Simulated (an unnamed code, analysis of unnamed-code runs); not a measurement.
# How often does S try the jump in Y4S3N2 (C2/m)?

Aim: the prefactor of a hop in Y4S3N2 (C2/m) (V_S hop (3.9 Å), charge 0) from the modes of the moving atom at the start and at the top of a path found beforehand. Model: a cell of 54 host atoms with 1 S taken out.

Program: the unnamed code. Level of theory: plane-wave PAW DFT, PBEsol; finite-difference force constants of the moving atom alone. Results are calculated unless marked as measured.

### 1. The structure

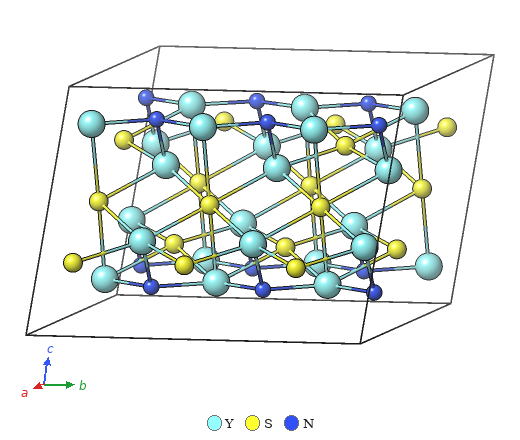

The cell as given, slightly off an axis (yttrium teal, sulfur yellow, nitrogen blue).

The cell holds 53 atoms: 24 Y, 17 S and 12 N. Its edges and angles: a = 12.778 Å, b = 11.374 Å, c = 9.763 Å, α = 90.0°, β = 128.5°, γ = 90.0°. It derives from Y4S3N2 (space group C2/m). Nearest the centre at fractional (0.250, 0.583, 1.000): S46 at 1.96 Å, Y40 at 2.08 Å, Y25 at 2.10 Å, S48 at 3.30 Å, S29 at 3.31 Å, S44 at 3.31 Å, S28 at 3.33 Å, Y23 at 3.39 Å.

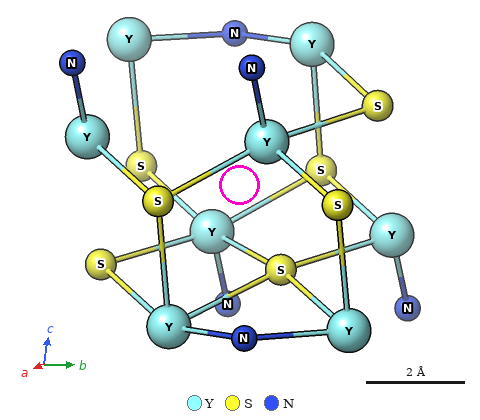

The atoms within 5 Å of the centre. A ring marks the middle of the ideal hop wherever no atom is near it.

As a file:

```xyz
53
Lattice="12.7781 0.0000 -0.0248 0.0000 11.3745 0.0000 -6.0606 0.0000 7.6537" Properties=species:S:1:pos:R:3 pbc="T T T"
Y    -0.6214    1.9013    4.9624
Y     5.7705    0.0058    4.9405
Y     0.9429   -0.0011    2.6829
Y     7.3346    1.9017    2.6640
Y     4.6921    0.0025    1.0908
Y    11.0799    1.9015    1.0632
Y    -4.3639    1.9051    6.5375
Y     2.0201    0.0023    6.5378
S     0.0047    0.0066   -0.0054
S     6.3799    1.9157   -0.0117
S    -2.5255    0.0045    5.9938
S     3.8621    1.8954    5.9651
S     2.8603    1.9246    1.6708
S     9.2482    0.0058    1.6480
N    -0.3401    1.9063    2.7444
N     6.0518    0.0039    2.7303
N     0.6629    0.0039    4.8879
N     7.0577    1.9008    4.8688
Y    -0.6065    5.6938    4.9469
Y     5.7639    3.7938    4.9418
Y     0.9374    3.7658    2.6881
Y     7.3239    5.6889    2.6557
Y     4.6985    3.7941    1.0737
Y    11.1079    5.6919    1.0725
Y    -4.3686    5.6929    6.5152
Y     2.0186    3.7993    6.5411
S     0.0213    3.7984   -0.0072
S     6.3893    5.6916   -0.0300
S    -2.5262    3.7969    5.9812
S     3.8738    5.6893    5.9786
S     9.2570    3.7989    1.6513
N    -0.2938    5.6907    2.7348
N     6.0352    3.8006    2.7323
N     0.6681    3.7889    4.8854
N     7.0595    5.6939    4.8625
Y    -0.6218    9.4802    4.9619
Y     5.7620    7.5881    4.9414
Y     0.9442    7.6159    2.6857
Y     7.3335    9.4764    2.6655
Y     4.7040    7.5745    1.0689
Y    11.0798    9.4811    1.0600
Y    -4.3645    9.4802    6.5375
Y     2.0226    7.5782    6.5398
S     0.0210    7.5862   -0.0052
S     6.3775    9.4681   -0.0125
S    -2.5313    7.5859    5.9674
S     3.8664    9.4854    5.9798
S     2.8645    9.4617    1.6679
S     9.2555    7.5839    1.6500
N    -0.3396    9.4743    2.7433
N     6.0346    7.5795    2.7300
N     0.6720    7.5925    4.8846
N     7.0569    9.4837    4.8687
```

The cell's shortest repeat is 9.8 Å.

### 2. Vibrations of the moving atom at the start point

Harmonic transition-state theory takes the prefactor from the modes at the minimum and at the top. Only the moving atom is displaced, by 0.02 Å, which takes six displaced runs and a reference; the host's atoms are held.

The input, q0.start.modes/input.yaml:

```yaml
crystal:
  lattice:
    - [12.77813411, 0.0, -0.02476517]
    - [0.0, 11.37446657, 0.0]
    - [-6.06062451, 0.0, 7.65368011]
  atoms:
    - { symbol: "Y", position: [0.25929049, 0.16715263, 0.64920829] }
    - { symbol: "Y", position: [0.75891493, 0.00051072, 0.64796142] }
    - { symbol: "Y", position: [0.2404207, -0.00010067, 0.35131568] }
    - { symbol: "Y", position: [0.74021837, 0.16719232, 0.35046389] }
    - { symbol: "Y", position: [0.43545639, 0.0002178, 0.14392394] }
    - { symbol: "Y", position: [0.93442295, 0.16717269, 0.14194003] }
    - { symbol: "Y", position: [0.06371178, 0.16748837, 0.85436785] }
    - { symbol: "Y", position: [0.5641064, 0.00020248, 0.8560346] }
    - { symbol: S, position: [3.107e-05, 0.00058114, -0.00070491] }
    - { symbol: S, position: [0.49932887, 0.16841765, 9.28e-05] }
    - { symbol: S, position: [0.17406413, 0.00039231, 0.78369593] }
    - { symbol: S, position: [0.67293783, 0.16663492, 0.78155978] }
    - { symbol: S, position: [0.32788491, 0.16920747, 0.21936372] }
    - { symbol: S, position: [0.82714806, 0.00051002, 0.21799588] }
    - { symbol: "N", position: [0.14367412, 0.16759289, 0.35903592] }
    - { symbol: "N", position: [0.6437898, 0.0003464, 0.35881721] }
    - { symbol: "N", position: [0.35532558, 0.00034624, 0.63979002] }
    - { symbol: "N", position: [0.8553566, 0.1671086, 0.63889974] }
    - { symbol: "Y", position: [0.25949288, 0.50057503, 0.64717994] }
    - { symbol: "Y", position: [0.75848215, 0.3335352, 0.64812582] }
    - { symbol: "Y", position: [0.24031537, 0.33107366, 0.35200011] }
    - { symbol: "Y", position: [0.73886472, 0.50014837, 0.3493738] }
    - { symbol: "Y", position: [0.43490545, 0.3335671, 0.14169011] }
    - { symbol: "Y", position: [0.93718636, 0.50041457, 0.14316037] }
    - { symbol: "Y", position: [0.06195329, 0.50050229, 0.85144469] }
    - { symbol: "Y", position: [0.56419051, 0.33402203, 0.85646199] }
    - { symbol: S, position: [0.00122322, 0.33393885, -0.00093403] }
    - { symbol: S, position: [0.49892986, 0.50038275, -0.00230179] }
    - { symbol: S, position: [0.17322039, 0.33380895, 0.78204002] }
    - { symbol: S, position: [0.6746912, 0.50018112, 0.78332731] }
    - { symbol: S, position: [0.82803979, 0.33398833, 0.21843492] }
    - { symbol: "N", position: [0.14671184, 0.50030799, 0.3577952] }
    - { symbol: "N", position: [0.64261685, 0.33413195, 0.35907107] }
    - { symbol: "N", position: [0.35557349, 0.33310551, 0.63945139] }
    - { symbol: "N", position: [0.85510668, 0.50058851, 0.63808166] }
    - { symbol: "Y", position: [0.25922423, 0.8334596, 0.64913693] }
    - { symbol: "Y", position: [0.75831255, 0.66711674, 0.64808385] }
    - { symbol: "Y", position: [0.24069007, 0.66956341, 0.35168122] }
    - { symbol: "Y", position: [0.7402299, 0.83313314, 0.350665] }
    - { symbol: "Y", position: [0.43504153, 0.66592321, 0.14107088] }
    - { symbol: "Y", position: [0.93421314, 0.8335388, 0.14152042] }
    - { symbol: "Y", position: [0.06366528, 0.83346299, 0.85437427] }
    - { symbol: "Y", position: [0.56442364, 0.6662447, 0.85628695] }
    - { symbol: S, position: [0.00132052, 0.66694614, -0.00067548] }
    - { symbol: S, position: [0.49908266, 0.83239658, -1.958e-05] }
    - { symbol: S, position: [0.17196466, 0.66691993, 0.78023332] }
    - { symbol: S, position: [0.67417866, 0.83391653, 0.78347546] }
    - { symbol: S, position: [0.32803722, 0.83183743, 0.2189804] }
    - { symbol: S, position: [0.82784305, 0.6667496, 0.21826387] }
    - { symbol: "N", position: [0.1436384, 0.83294208, 0.35888713] }
    - { symbol: "N", position: [0.64242642, 0.66635895, 0.35876897] }
    - { symbol: "N", position: [0.35582914, 0.6674995, 0.63935345] }
    - { symbol: "N", position: [0.85529203, 0.83376909, 0.63889708] }
  symmetry: { detect: false }
basis:
  ecutwfc: 420
  xc_grid: 2
hamiltonian:
  xc: pbesol
kpoints:
  mp_grid: { grid: [1, 1, 1], shift: [0.25, 0.25, 0.25] }
scf:
  occupations: { method: fixed }
  max_iter: 100
phonons:
  supercell: [1, 1, 1]
  displaced_sites: [45]
  amplitude: 0.02
```

On the command line:

```sh
dft run input.yaml --threads 32 --pin off --max-ram 84787MiB --backend cuda --events-out ev --progress --plain --runs-dir out --max-vram 78GiB
```

Numbers of over 12 decimals in the logs are rounded to 6 here.

The program printed:

```text
Engine: dft, aarch64-unknown-linux-gnu
[...]
Pseudopotential: Y, paw, valence charge 11, recommended cutoff 420 eV (normal), Y.paw
Pseudopotential: S, paw, valence charge 6, recommended cutoff 420 eV (normal), S.paw
Pseudopotential: N, paw, valence charge 5, recommended cutoff 420 eV (normal), N.paw
Functional definition: PBEsol
[...]
Crystal: 53 atoms, lattice volume = 1110.713 Å³
Basis set: ecut = 420 eV, 21699 PW (Γ), exchange–correlation on 180×160×144 points (8 copies of the dense FFT grid, shifted against one another)
Bands: 266, of which v1, the nominal top of the filled ones, is band 213 counted from 1 (212 counted from 0)
[...]
k-points: 1
[...]
Functional: x = pbesol(κ = 0.804, μ = 0.123457), c = pbesol(β = 0.046)
[...]
SCF iter   2: F=—  HF=-110771.692687 eV  |F-HF|=—  |Δ(HF+E_count)|=   3.17e-1  Δρ=3.46e-3  dr2=3.71e-1  ethr=4.04e-4  ⟨swp⟩=2.0  Hψ=408  notcnv=0  defer=51
[...]
SCF iter  14: F=-110771.602394 eV  HF=-110771.602394 eV  |F-HF|=5.82e-11  |Δ(HF+E_count)|=  5.82e-11  Δρ=1.44e-7  dr2=3.32e-10  ethr=1.00e-12  ⟨swp⟩=19.0  Hψ=1383  notcnv=0
SCF 1 converged in 14 iterations: F = -110771.602394 eV  dr2 = 3.32e-10
[...]
SCF 3 converged in 6 iterations: F = -110771.600828 eV  dr2 = 6.34e-11
[...]
SCF 9 converged in 9 iterations: F = -110771.602017 eV  dr2 = 3.86e-11
[...]
SCF 11 converged in 10 iterations: F = -110771.602039 eV  dr2 = 5.79e-12
[...]
SCF 13 converged in 10 iterations: F = -110771.602265 eV  dr2 = 8.83e-12
[...]
SCF 14 converged in 9 iterations: F = -110771.602223 eV  dr2 = 6.55e-11
[...]
SCF converged after 14 iterations
[...]
--- Band table (eV) ---
[...]
--- Phonons: 6 displaced members + reference (amplitude 0.02 Å, Σ member SCF iterations 48) ---
  symmetry images taken by strict's conditions (phonons.symmetry_images: auto; settled by no image being taken that strict refuses)
  force constants formed among 1 of 53 sites (S 45); the other 52 at rest. The modes move the named sites alone.
  the frequencies, the zero-point energy and the sums are of the block with the acoustic sum rule laid on its rows. Row sums over every site: 7.9e-5 eV/Å² at the most
  transpose residual: 1.1e-3 eV/Å²
  largest component of a force at the reference: 2.8e-3 eV/Å on a named site, 1.2e-2 eV/Å on a site at rest
  frequencies among the named sites at Γ of the cell (cm⁻¹): 140.90 254.75 266.57
  unstable modes among the named sites: 0
  frequencies as built, with no sum rule (cm⁻¹): 140.90 254.75 266.57
  zero-point energy: 0.041053 eV/cell   skipped modes (ω ≤ 0): 0
  not written: the harmonic force-constant file, the file of eigenvectors (these modes' are written with the force constants), the density of states and the dispersion, which are of every site
[...]
```

The job ended after 7.3 s (1 × NVIDIA GB200 with 32 threads of Arm Neoverse V2, shared host; peak memory 2.1 GiB; 22 s of CPU time).

Read from the output:

```yaml
free_energy: -110771.6024 eV
frequencies_of_moving_atom: 140.9, 254.8, 266.6 cm⁻¹ (negative: imaginary)
```

The three modes are 141, 255 and 267 cm⁻¹: all real, a minimum for this atom with the others held.

### 3. Vibrations of the moving atom at the top of the path

The same at the top, where the mode along the path should be imaginary.

The input, q0.top.modes/input.yaml:

```yaml
crystal:
  lattice:
    - [12.77813411, 0.0, -0.02476517]
    - [0.0, 11.37446657, 0.0]
    - [-6.06062451, 0.0, 7.65368011]
  atoms:
    - { symbol: "Y", position: [0.25759599, 0.16436517, 0.65099045] }
    - { symbol: "Y", position: [0.76195358, -0.00117299, 0.65161844] }
    - { symbol: "Y", position: [0.2421657, 0.00300631, 0.34833169] }
    - { symbol: "Y", position: [0.73767952, 0.16854668, 0.34756996] }
    - { symbol: "Y", position: [0.44028883, 0.00712183, 0.14743463] }
    - { symbol: "Y", position: [0.93155295, 0.16221574, 0.14197727] }
    - { symbol: "Y", position: [0.05934079, 0.16020818, 0.85175442] }
    - { symbol: "Y", position: [0.56827827, 0.00530837, 0.85730714] }
    - { symbol: S, position: [0.00155012, -0.00311849, 0.00109385] }
    - { symbol: S, position: [0.49815054, 0.17047447, -0.00180327] }
    - { symbol: S, position: [0.17693963, -0.0129772, 0.78906001] }
    - { symbol: S, position: [0.67482264, 0.16750748, 0.78088617] }
    - { symbol: S, position: [0.32267061, 0.18033472, 0.21005165] }
    - { symbol: S, position: [0.82497216, -5.522e-05, 0.21836723] }
    - { symbol: "N", position: [0.14176918, 0.1654995, 0.3624335] }
    - { symbol: "N", position: [0.64847556, -0.00129777, 0.3648145] }
    - { symbol: "N", position: [0.35808759, 0.00185331, 0.63683554] }
    - { symbol: "N", position: [0.85108294, 0.16865909, 0.63434761] }
    - { symbol: "Y", position: [0.26161068, 0.49312335, 0.64711591] }
    - { symbol: "Y", position: [0.74119916, 0.32986416, 0.63297364] }
    - { symbol: "Y", position: [0.23657013, 0.32293364, 0.35241081] }
    - { symbol: "Y", position: [0.73779729, 0.49967352, 0.34558354] }
    - { symbol: "Y", position: [0.42668057, 0.34251291, 0.11480436] }
    - { symbol: "Y", position: [0.93752632, 0.49599384, 0.14471229] }
    - { symbol: "Y", position: [0.03641002, 0.47213652, 0.84667017] }
    - { symbol: "Y", position: [0.56762409, 0.3351776, 0.85955587] }
    - { symbol: S, position: [-0.00873112, 0.32199718, -0.00043847] }
    - { symbol: S, position: [0.50544506, 0.50703407, -0.00298207] }
    - { symbol: S, position: [0.15605487, 0.327261, 0.75560911] }
    - { symbol: S, position: [0.66707235, 0.50211505, 0.77410219] }
    - { symbol: S, position: [0.82306969, 0.33214712, 0.21578436] }
    - { symbol: "N", position: [0.15078568, 0.49749167, 0.3575857] }
    - { symbol: "N", position: [0.62865541, 0.33596202, 0.346529] }
    - { symbol: "N", position: [0.355686, 0.33116991, 0.6408399] }
    - { symbol: "N", position: [0.8398856, 0.49581986, 0.6260386] }
    - { symbol: "Y", position: [0.26322314, 0.84452837, 0.64695273] }
    - { symbol: "Y", position: [0.76205297, 0.66769507, 0.65370743] }
    - { symbol: "Y", position: [0.23812943, 0.67418209, 0.35238747] }
    - { symbol: "Y", position: [0.75842071, 0.8376134, 0.36607108] }
    - { symbol: "Y", position: [0.46356003, 0.69533946, 0.152703] }
    - { symbol: "Y", position: [0.9321184, 0.83217068, 0.13963418] }
    - { symbol: "Y", position: [0.07280904, 0.82498629, 0.88418838] }
    - { symbol: "Y", position: [0.56221622, 0.6713293, 0.85453963] }
    - { symbol: S, position: [-0.0054628, 0.66025873, 0.00229015] }
    - { symbol: S, position: [0.50851704, 0.8455034, -0.0003248] }
    - { symbol: S, position: [0.25009729, 0.58356637, 0.99930656] }
    - { symbol: S, position: [0.67663711, 0.83522322, 0.7834839] }
    - { symbol: S, position: [0.34337858, 0.83984641, 0.24322468] }
    - { symbol: S, position: [0.83250652, 0.66526128, 0.22483195] }
    - { symbol: "N", position: [0.14400584, 0.83619039, 0.35847208] }
    - { symbol: "N", position: [0.6600622, 0.67161626, 0.37329885] }
    - { symbol: "N", position: [0.34888403, 0.66987949, 0.6418013] }
    - { symbol: "N", position: [0.87083844, 0.83150547, 0.65245605] }
  symmetry: { detect: false }
basis:
  ecutwfc: 420
  xc_grid: 2
hamiltonian:
  xc: pbesol
kpoints:
  mp_grid: { grid: [1, 1, 1], shift: [0.25, 0.25, 0.25] }
scf:
  occupations: { method: fixed }
  max_iter: 100
phonons:
  supercell: [1, 1, 1]
  displaced_sites: [45]
  amplitude: 0.02
```

The program printed:

```text
[...]
Crystal: 53 atoms, lattice volume = 1110.713 Å³
Basis set: ecut = 420 eV, 21699 PW (Γ), exchange–correlation on 180×160×144 points (8 copies of the dense FFT grid, shifted against one another)
Bands: 266, of which v1, the nominal top of the filled ones, is band 213 counted from 1 (212 counted from 0)
[...]
k-points: 1
[...]
SCF iter   2: F=—  HF=-110769.331926 eV  |F-HF|=—  |Δ(HF+E_count)|=   2.23e-1  Δρ=3.62e-3  dr2=1.78e-1  ethr=2.88e-4  ⟨swp⟩=2.0  Hψ=409  notcnv=0  defer=51
[...]
SCF iter  15: F=-110769.305219 eV  HF=-110769.305219 eV  |F-HF|=1.46e-11  |Δ(HF+E_count)|=  2.91e-11  Δρ=1.08e-7  dr2=1.98e-10  ethr=1.00e-12  ⟨swp⟩=2.0  Hψ=767  notcnv=0
SCF 1 converged in 15 iterations: F = -110769.305219 eV  dr2 = 1.98e-10
[...]
SCF 3 converged in 7 iterations: F = -110769.302973 eV  dr2 = 1.47e-11
[...]
SCF 7 converged in 7 iterations: F = -110769.304721 eV  dr2 = 5.23e-11
[...]
SCF 10 converged in 9 iterations: F = -110769.304697 eV  dr2 = 9.67e-11
[...]
SCF 11 converged in 10 iterations: F = -110769.304848 eV  dr2 = 7.43e-11
[...]
SCF 14 converged in 10 iterations: F = -110769.305133 eV  dr2 = 4.39e-11
[...]
SCF converged after 15 iterations
[...]
--- Band table (eV) ---
[...]
transpose residual: 1.5e-3 eV/Å²
[...]
frequencies among the named sites at Γ of the cell (cm⁻¹): -122.25 124.13 428.41
  unstable modes among the named sites: 1
  frequencies as built, with no sum rule (cm⁻¹): -122.25 124.13 428.41
  zero-point energy: 0.034253 eV/cell   skipped modes (ω ≤ 0): 1, of them read as no rigid motion or as one in doubt: 1 (1.000e0 modes/cell left out, lowest -122.25 cm⁻¹)
[...]
```

Elapsed: 5.6 s, on 1 × NVIDIA GB200 with 32 threads; peak memory 2 GiB; 23 s of CPU time.

Numbers from this step:

* free energy: -110769.3052 eV
* frequencies of moving atom: -122.2, 124.1, 428.4 cm⁻¹ (negative: imaginary)

The three modes are 122i, 124 and 428 cm⁻¹: one imaginary, a saddle of first order for this atom with the others held.

### 4. Attempt frequency and hop rate

Analysis of the runs above: harmonic transition-state theory from the moving atom's modes alone (Vineyard), PBEsol.

It gives:

| Property | Result |
| --- | --- |
| attempt frequency | 5.394 THz |

Hop rate against temperature:

| temperature (K) | hop rate (1/s) |
| --- | --- |
| 200 | 7.0e-46 |
| 300 | 1.4e-26 |
| 400 | 6.1e-17 |
| 600 | 2.7e-7 |
| 800 | 0.0182 |
| 1000 | 14.3 |

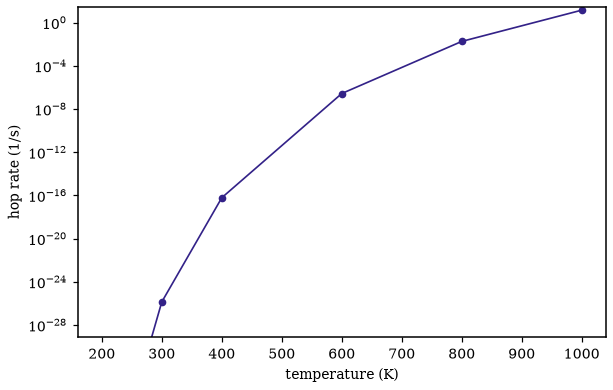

Hop rate, plotted against temperature.

### 5. Results

```json
{
 "attempt frequency (attempt frequency and hop rate)": "5.39 THz"
}
```

The attempt frequency, the product of the three frequencies at the start over that of the two real ones at the top (Vineyard), is 5.4 THz. With the barrier of 2.30 eV it gives 2.7e-07 hops a second at 600 K along this one path; equivalent neighbouring sites multiply that. The host's atoms were held, though they move along the path too, so the prefactor is rough. Keep in mind: one k-point off the zone centre stands for the whole zone.

[Logs are printed without paths, hosts, clocks, repeated set-up lines and the standing remarks that a program may print on its own settings, such as how far it seeks lower states.]

[Hosts, paths, dates, database ids (printed as entryN), source tags and the programs' standing remarks are cut or masked in the printed files.]
